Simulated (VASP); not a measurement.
**A slab model of the (0 0 1) face of TiS2**

How does the (0 0 1) face of TiS2 behave as a surface? The start is a cell from a database of measured crystal structures.

Calculated with VASP 6.6.1; PBE, no spin polarisation; plane waves and PAW (Ti, S), in the first sound run; inputs show where later runs differ.

The database entry behind the starting cell is an old determination (1949), so it need not match the best structure at ambient conditions.

## Step 1: Set-up

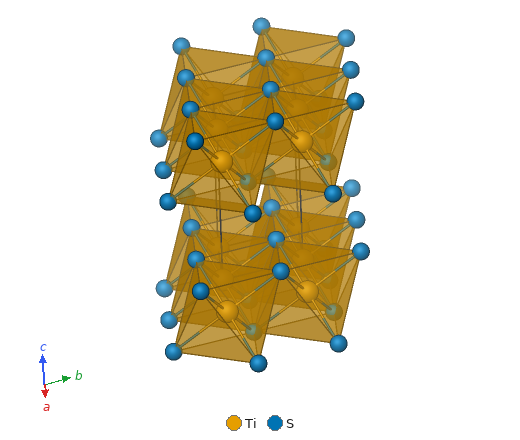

The starting structure, seen slightly off an axis (titanium orange, sulfur blue). 2×1×1 cells are drawn. Some periodic images of atoms are drawn too.

Coordinates:

```xyz
3
Lattice="3.4120 0.0000 0.0000 -1.7060 2.9549 0.0000 0.0000 0.0000 5.6950" Properties=species:S:1:pos:R:3 pbc="T T T"
Ti    0.0000    0.0000    0.0000
S     1.7060    0.9850    4.2713
S     0.0000    1.9699    1.4238
```

## Step 2: The bulk reference

The surface energy counts from the bulk crystal, run with the slab's cutoff and functional on a dense mesh.

Input file INCAR:

```
SYSTEM = TiS2
PREC = Normal
ENCUT = 300
EDIFF = 1E-05
NELM = 120
ISMEAR = 0
SIGMA = 0.05
LREAL = .FALSE.
ALGO = Fast
GGA = PE
NBANDS = 14
LORBIT = 11
LWAVE = .FALSE.
LCHARG = .FALSE.
KPAR = 2
```

Input file POSCAR:

```
TiS2
1.0
    3.4120000000      0.0000000000      0.0000000000
   -1.7060000000      2.9548786777      0.0000000000
    0.0000000000      0.0000000000      5.6950000000
Ti S
1 2
Direct
    0.0000000000      0.0000000000      0.0000000000
    0.6666666667      0.3333333333      0.7500000000
    0.3333333333      0.6666666667      0.2500000000
```

Input file KPOINTS:

```
Automatic mesh
0
Gamma
14 14 7
0 0 0
```

The projector-augmented-wave data sets are Ti and S (PBE family, release 64).

Started as:

```sh
mpirun -np 2 vasp_std
```

Output:

```text
[banner, memory and clock lines left out]
running    2 mpi-ranks, on    1 nodes
 distrk:  each k-point on    1 cores,    2 groups
 distr:  one band on    1 cores,    1 groups

 POSCAR found type information on POSCAR TiS
 POSCAR found :  2 types and       3 ions
 LDA part: xc-table for (Slater+PW92), standard interpolation
 POSCAR, INCAR and KPOINTS ok, starting setup
 FFT: planning ... GRIDC
 FFT: planning ... GRID_SOFT
 FFT: planning ... GRID
 WAVECAR not read
 entering main loop
       N       E                     dE             d eps       ncg     rms          rms(c)
DAV:   1     0.673943316120E+02    0.67394E+02   -0.47953E+03  4096   0.649E+02
DAV:   2    -0.164211385499E+02   -0.83815E+02   -0.75928E+02  4862   0.158E+02
DAV:   3    -0.235038062125E+02   -0.70827E+01   -0.69551E+01  5002   0.546E+01
DAV:   4    -0.236308324302E+02   -0.12703E+00   -0.12686E+00  5240   0.840E+00
DAV:   5    -0.236341953544E+02   -0.33629E-02   -0.33627E-02  5456   0.133E+00    0.177E+01
RMM:   6    -0.206883953712E+02    0.29458E+01   -0.12416E+01  4192   0.243E+01    0.785E+00
RMM:   7    -0.200673668268E+02    0.62103E+00   -0.14995E+00  4032   0.912E+00    0.770E+00
RMM:   8    -0.199990118933E+02    0.68355E-01   -0.21378E+00  4300   0.101E+01    0.461E+00
RMM:   9    -0.198373041892E+02    0.16171E+00   -0.58640E-01  4051   0.573E+00    0.247E+00
RMM:  10    -0.197338654464E+02    0.10344E+00   -0.68631E-02  4404   0.212E+00    0.332E-01
RMM:  11    -0.197349645210E+02   -0.10991E-02   -0.17489E-02  4640   0.782E-01    0.183E-01
RMM:  12    -0.197355201027E+02   -0.55558E-03   -0.20253E-03  4648   0.354E-01    0.157E-01
RMM:  13    -0.197351548173E+02    0.36529E-03   -0.71777E-04  4647   0.179E-01    0.716E-02
RMM:  14    -0.197351273901E+02    0.27427E-04   -0.36398E-04  4585   0.106E-01    0.416E-02
RMM:  15    -0.197351435800E+02   -0.16190E-04   -0.85940E-05  4510   0.593E-02    0.661E-02
RMM:  16    -0.197351344716E+02    0.91084E-05   -0.14360E-05  2897   0.286E-02
   1 F= -.19735134E+02 E0= -.19734852E+02  d E =-.564807E-03
```

Elapsed: 7.8 s, on 2 MPI ranks of AMD EPYC 9R45, shared host; peak memory 0.26 GiB.

Lines that name or quote the potential files are left out of all logs, and their timing lines are given in words.

From OUTCAR (step 2):

```text
ion  position               nearest neighbor table
   1  0.000  0.000  0.000-   2 2.43   3 2.43   3 2.43   2 2.43   2 2.43   3 2.43
   2  0.667  0.333  0.750-   1 2.43   1 2.43   1 2.43
   3  0.333  0.667  0.250-   1 2.43   1 2.43   1 2.43

  LATTYP: Found a hexagonal cell.
 ALAT       =     3.4120000000
 C/A-ratio  =     1.6691090270

 Subroutine GETGRP returns: Found 12 space group operations
 (whereof 12 operations were pure point group operations)

The static configuration has the point symmetry D_3d.

 Found    144 irreducible k-points:

   k-points           NKPTS =    144   k-points in BZ     NKDIM =    144   number of bands    NBANDS=     14

   dimension x,y,z NGX =    14 NGY =   14 NGZ =   24
   dimension x,y,z NGXF=    28 NGYF=   28 NGZF=   48

   ENCUT  =  300.0 eV  22.05 Ry    4.70 a.u.   4.82  4.82  8.04*2*pi/ulx,y,z

   NELECT =      16.0000    total number of electrons

 k-points in reciprocal lattice and weights: Automatic mesh
   0.00000000  0.00000000  0.00000000       0.001
   0.07142857  0.00000000  0.00000000       0.004
   0.14285714  0.00000000  0.00000000       0.004
   0.21428571  0.00000000  0.00000000       0.004
   0.28571429  0.00000000  0.00000000       0.004
   0.35714286  0.00000000  0.00000000       0.004
   0.42857143  0.00000000  0.00000000       0.004
   0.50000000  0.00000000  0.00000000       0.002
   0.07142857  0.07142857  0.00000000       0.004
[...]
0.28571429  0.28571429  0.42857143       0.009
   0.35714286  0.28571429  0.42857143       0.009

 average (electrostatic) potential at core
       1 -26.8016       2 -87.3902       3 -87.3902

 E-fermi :   3.7935

 k-point     1 :       0.0000    0.0000    0.0000
  band No.  band energies     occupation
    ...
      2      -8.2867      2.00000
      3      -1.5086      2.00000
      4       1.0429      2.00000
      5       1.0430      2.00000
      6       3.8065      0.71206
      7       3.9030      0.00194
      8       3.9033      0.00190
      9       4.2360      0.00000
     10       4.2361      0.00000
     11       4.6473      0.00000
    ...

 k-point     2 :       0.0714    0.0000    0.0000
  band No.  band energies     occupation
    ...
      4       0.9311      2.00000
      5       1.0649      2.00000
      6       3.3303      2.00000
      7       3.5541      2.00000
      8       3.8038      0.76914
      9       4.3882      0.00000
     10       4.5583      0.00000
     11       4.7724      0.00000
     12       7.0427      0.00000
     13       7.1484      0.00000
    ...

 k-point     3 :       0.1429    0.0000    0.0000
  band No.  band energies     occupation
    ...
      4       0.6609      2.00000
      5       1.1217      2.00000
      6       2.3882      2.00000
      7       3.1101      2.00000
      8       3.6767      1.99904
      9       4.3545      0.00000
     10       4.9106      0.00000
     11       5.0141      0.00000
     12       6.9084      0.00000
     13       7.1147      0.00000
    ...

  Total       -0.2368967     -0.2368967      0.2110516      0.0000000      0.0000000     -0.0000000
  in kB       -6.6103911     -6.6103911      5.8892060      0.0000000      0.0000000     -0.0000000
  external PRESSURE =      -2.4438588 kB  Pullay stress =       0.0000000 kB

  energy-cutoff  :      300.00
  volume of cell :       57.42
      direct lattice vectors                 reciprocal lattice vectors
     3.412000000  0.000000000  0.000000000     0.293083236  0.169211685  0.000000000
    -1.706000000  2.954878678  0.000000000     0.000000000  0.338423370  0.000000000
     0.000000000  0.000000000  5.695000000     0.000000000  0.000000000  0.175592625

 POSITION                                       TOTAL-FORCE (eV/Angst)
 -----------------------------------------------------------------------------------
      0.00000      0.00000      0.00000        -0.000000      0.000000      0.000000
      1.70600      0.98496      4.27125         0.000000     -0.000000      0.139060
     -0.00000      1.96992      1.42375        -0.000000      0.000000     -0.139060
 -----------------------------------------------------------------------------------
    total drift:                               -0.000000      0.000000      0.000000

  FREE ENERGIE OF THE ION-ELECTRON SYSTEM (eV)
  ---------------------------------------------------
  free  energy   TOTEN  =       -19.7351344716 eV

  energy  without entropy=      -19.7345696646  energy(sigma->0) =      -19.73485207

 total charge
# of ion       s       p       d       tot
------------------------------------------
    1        0.446   0.775   2.413   3.634
    2        1.359   2.366   0.000   3.724
    3        1.359   2.366   0.000   3.724
--------------------------------------------------
tot          3.163   5.507   2.413  11.082

[... 3 further parts left out ...]
```

This run has no spin polarisation, although Ti can carry a moment. LASPH is off, so gradient terms of the non-spherical density inside the spheres are left out; for open d or f shells this can shift gaps and moments. The data set Ti keeps the semicore shell frozen, which is cheaper and a little less accurate.

Numbers from this step:

| Property | Result |
| --- | --- |
| electronic cycles | 16 |
| electrons | 16 |
| free energy (TOTEN) | -19.74 eV |
| energy at zero smearing | -19.73 eV |
| Fermi energy | 3.793 eV |
| metallic | yes |

Force by atom:

| atom | x (eV/Å) | y (eV/Å) | z (eV/Å) | size |
| --- | --- | --- | --- | --- |
| Ti1 | 0.000 | 0.000 | 0.000 | 0.000 |
| S2 | 0.000 | 0.000 | 0.139 | 0.139 |
| S3 | 0.000 | 0.000 | -0.139 | 0.139 |

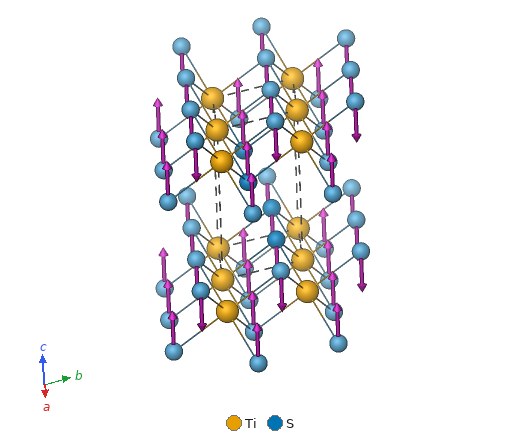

Force as arrows, the longest 0.139 eV/Å. 2×1×1 cells are drawn. Some periodic images of atoms are drawn too.

Energy at zero smearing: -19.73485 eV.

(Continued in part 2 of 4.)

[Lines on the potential files, build, host, timing and source positions are cut from VASP's logs without a mark.]

[Logs are printed without paths, hosts, clocks, repeated set-up lines and the standing remarks that a program may print on its own settings, such as how far it seeks lower states.]

[Hosts, paths, dates, database ids (printed as entryN), source tags and the programs' standing remarks are cut or masked in the printed files.]

[Runs that stopped without an error message from VASP are left out.]

[In band tables of VASP the shares of atoms and orbitals are scaled to a sum of 1 inside the atoms' spheres.]
